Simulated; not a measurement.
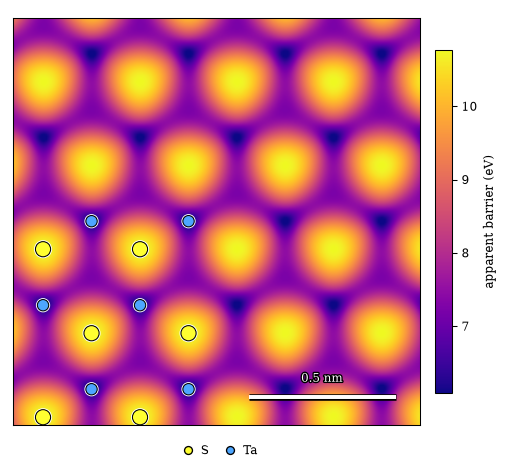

Map of the apparent barrier height, 0.952 eV Å² × (d ln I/dz)², 3.0 Å above monolayer TaS2 at −0.25 V; lighter colours are higher.

Model: Tersoff–Hamann, s-wave tip, no tip–sample forces. Bias windows are sharp sums over the levels of the k mesh.

Level of theory: DFT PBE+D3(BJ), scalar-relativistic, plane waves, PAW. Cutoff 420 eV, 36 × 36 k-points, Gaussian smearing 0.05 eV, dipole correction. No spin polarisation; a magnetic state wasn't tried and may lie lower. Spin–orbit coupling is left out; with Ta it can shift levels and gaps. The run warns that the functional's potential is rough in the thin density of the vacuum, where the tip is; weak contrasts and barriers may feel it.

Where is the apparent barrier highest and lowest, and over what range?

It is highest, 10.8 eV, over the top S atoms, and lowest, 6.1 eV, over the sites above the Ta atoms 1.6 Å below the top plane. The vacuum level lies 5.92 eV above zero bias. The high values lie on or round the bright spots: there the density falls fastest, as the corrugation dies out with height.

Time and hardware: 3 timed runs behind this (inputs of 3 atoms) took 24 s to 3.7 min of wall time each, on one thread of Arm Neoverse N1. For example: PBE+D3(BJ) relaxation, 24 s. The hosts were shared with other jobs. The program was a development build.
